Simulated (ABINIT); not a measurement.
Two runs on GeSe (Pnma).

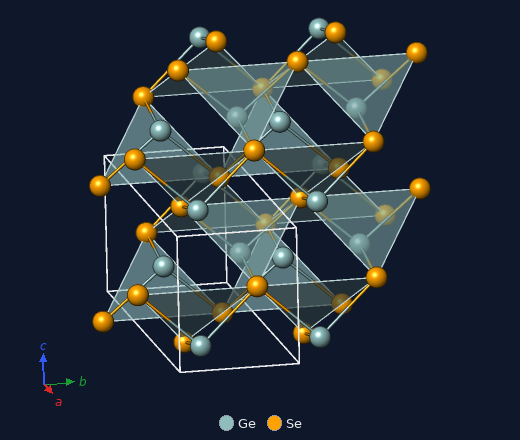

The structure (germanium teal, selenium orange). 1×2×2 cells are drawn. Some periodic images of atoms are drawn too.

The database entry behind the starting cell differs from later determinations by our own check (about 0.3 % short), so it need not match the best structure at ambient conditions.

```xyz
8
Lattice="10.7900 0.0000 0.0000 0.0000 3.8200 0.0000 0.0000 0.0000 4.3800" Properties=species:S:1:pos:R:3 pbc="T T T"
Ge    1.3056    2.8650    3.9157
Ge    6.7006    2.8650    2.6543
Ge    4.0894    0.9550    1.7257
Ge    9.4844    0.9550    0.4643
Se    9.1931    2.8650    2.1769
Se    3.7981    2.8650    0.0131
Se    6.9919    0.9550    4.3669
Se    1.5969    0.9550    2.2031
```

The cell and positions come from the Crystallography Open Database and are kept as given unless a step says otherwise.

The first (ABINIT, G0W0 on PBE, norm-conserving files, 1×4×4 mesh, 205 bands, screening to 103.4 eV, Godby-Needs plasmon pole) moved the gap on the mesh from 0.74 eV to 1.06 eV.

**Question.** What gap does the second give (ABINIT, evGW0 on PBE, norm-conserving files, 1×4×4 mesh, 205 bands, screening to 103.4 eV, Godby-Needs plasmon pole, carried to self-consistency)?

1.10 eV, that is +0.04 eV from the first. Updating the levels in G widens the gap a little.

A denser mesh or path gives a starting gap of 0.64 eV: the GW mesh misses a band edge, so its gaps are not the fundamental one.

The 1×4×4 mesh is coarse for this cell, which bears on the long-range parts of exchange and screening.

Measured cost of this study's runs, whether or not they are used above (ABINIT, PBE, GeSe, 8 atoms, cutoff 56 Ha), all on 4 MPI ranks of AMD EPYC 9R45 (Zen 5), shared host:

| run | k-mesh | bands | screening cutoff | frequencies | runs | wall time |
| --- | --- | --- | --- | --- | --- | --- |
| SCF | 2×4×4 | – | – | – | 1 | 10 min |
| states at fixed density | 1×4×4 | 225 | – | – | 1 | 9.5 min |
| screening | 1×4×4 | 205 | 3.8 Ha | plasmon pole | 1 | 11 min |
| G0W0 self-energy | 1×4×4 | 205 | 3.8 Ha | plasmon pole | 1 | 20 s |
| evGW0 self-energy, one cycle | 1×4×4 | 205 | 3.8 Ha | plasmon pole | 3 | 14 to 15 min each |

Each time is that of one step. Some steps read the files of earlier runs, which need not all be listed here.

[Paths, hosts, dates, memory and timing lines, banners, echoed tables and standing remarks are left out of the program output.]

[Logs are printed without paths, hosts, clocks, repeated set-up lines and the standing remarks that a program may print on its own settings, such as how far it seeks lower states.]

[Runs of the session that timed out or met a known fault of the program may be left out.]

[Hosts, paths, dates, database ids (printed as entryN), source tags and the programs' standing remarks are cut or masked in the printed files.]

[G0W0 gaps are taken among the corrected bands and points alone; a level outside them can change the order at an edge.]

[Where the unnamed code stands beside ABINIT at settings called matched, ABINIT's density can come from a denser mesh and the files from another edition; pairs whose starting gaps differed by over 0.03 eV were left out, so agreement reads better than it is.]
